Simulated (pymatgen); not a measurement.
# X-ray and neutron powder patterns of LiF

LiF, hexagonal, space group P6₃mc (No. 186); a = 3.061 Å and c = 4.807 Å (computed by DFT). The two patterns below are simulations from the same structure, for Cu Kα radiation (1.5418 Å) and neutrons of 1.1545 Å (without magnetic scattering). The axis d doesn’t depend on the wavelength, so lines of the same planes stand at the same place.

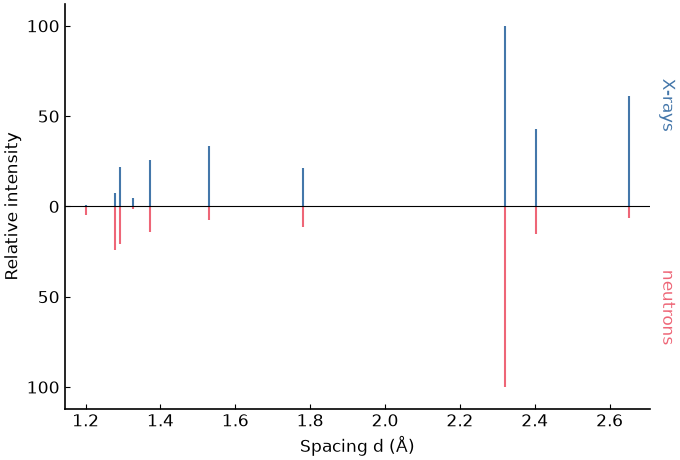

(101), at d = 2.321 Å, is the strongest line with both in the range shown. (100) goes from 61 % with X-rays to 6 % with neutrons. X-rays scatter from electrons, so F with 9 of them outweighs Li with 3, and the atoms' scattering falls off towards small d. Neutrons scatter from nuclei, without such a fall-off, and with scattering lengths that have nothing to do with the number of electrons: 5.7 fm for F and −1.9 fm for Li. The negative sign of Li means a phase opposite to that of the other nuclei. The X-ray pattern was computed with the atoms at rest, the neutron pattern with B factors of 1.4 to 1.8 Å². Both patterns are scaled to their strongest line in the range shown; lines under about 1 % are missing. This is not the usual form of LiF, which has the space group Fm3̄m.

Measured cost of the runs behind these results (pymatgen, LiF), all on 1 thread of Arm Neoverse V1, shared host:

| run | wall time |
| --- | --- |
| X-ray powder pattern | 1.5 s |
| neutron powder pattern | 1.5 s |
